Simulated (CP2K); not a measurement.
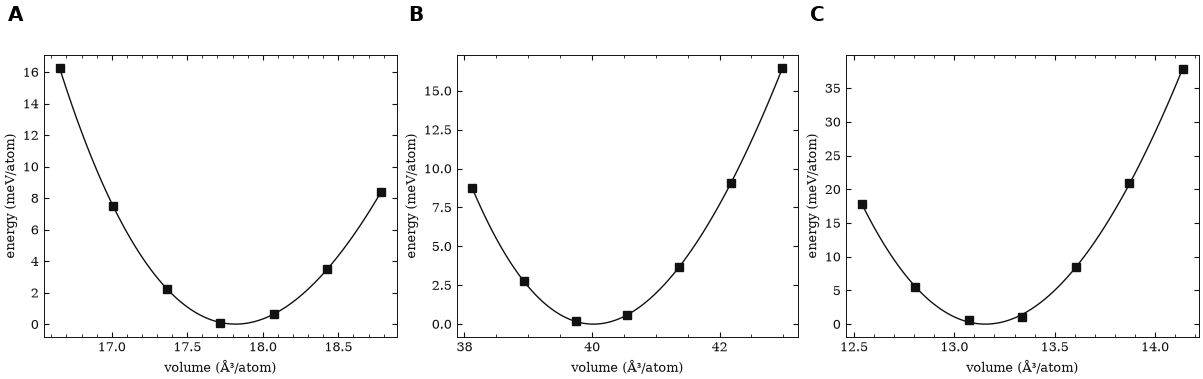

Each panel shows the energy against volume for one of these solids: CuPd, Pm-3m (No. 221); Ga, I4/mmm (No. 139); I, Fmmm (No. 69).

Computed with CP2K 2026.2: DFT in Gaussian orbitals with a plane-wave density, no spin polarisation; energies at scaled volumes of the given cell, shape and fractions fixed, counted from the fit's minimum, third-order Birch-Murnaghan fit. Level: PBEsol.

> Which panel belongs to which solid?

A is Ga (energy from 0.10 meV/atom to 16.25 meV/atom, V0 17.82 Å³/atom, B0 58.4 GPa); B is I (energy from 0.17 meV/atom to 16.45 meV/atom, V0 40.02 Å³/atom, B0 28 GPa); C is CuPd (energy from 0.58 meV/atom to 37.87 meV/atom, V0 13.15 Å³/atom, B0 184 GPa).

For Ga, limits of the calculation: shape and atomic fractions are frozen while scaling, which makes layered, chain and framework solids too stiff.

For I, limits of the calculation: shape and atomic fractions are frozen while scaling, which makes layered, chain and framework solids too stiff.

Cost: 3 timed runs behind this (PBEsol equation of state) took 45 s to 14 min of wall time each, on one thread of Arm Neoverse V2. The hosts were shared, so the times are rough.
